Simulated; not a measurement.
# MgO: infrared lines

MgO, hexagonal, space group P6₃/mmc (No. 194), a = 3.482 Å and c = 4.184 Å. Zone-centre modes computed with PBEsol by linear response (a plane-wave cutoff of 420 eV and 6 × 6 × 6 k-points). Each line is drawn with a width of 12 cm⁻¹, chosen for the plot; the lines are those of transverse modes, and the longitudinal ones of polar modes lie higher.

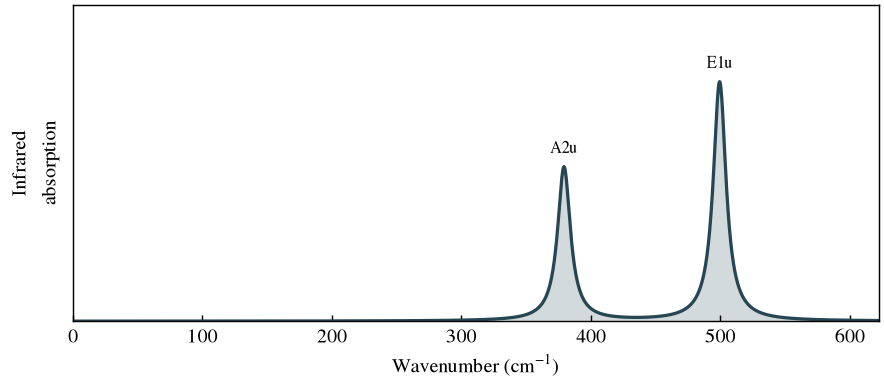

## Questions

1. At which wavenumber is the strongest infrared line?
2. How many lines does the infrared spectrum show, counting those above 3 % of the strongest?

## Answers

1. 499.7 cm⁻¹.
2. Two, although there are 9 optical modes at the zone centre.

| frequency (cm⁻¹) | modes | infrared (strongest = 100) |
| --- | --- | --- |
| 289.7 | 2 | 0 |
| 379.5 | 1 | 64 |
| 409.1 | 1 | 0 |
| 499.7 | 2 | 100 |
| 508.5 | 2 | 0 |
| 537.9 | 1 | 0 |

MgO normally takes another structure (Fm3̄m).

Measured cost: 24 s on 4 threads of Arm Neoverse V2, shared host (DFPT phonons, PBEsol, MgO, 4 atoms, k-mesh 6×6×6, cutoff 420 eV).
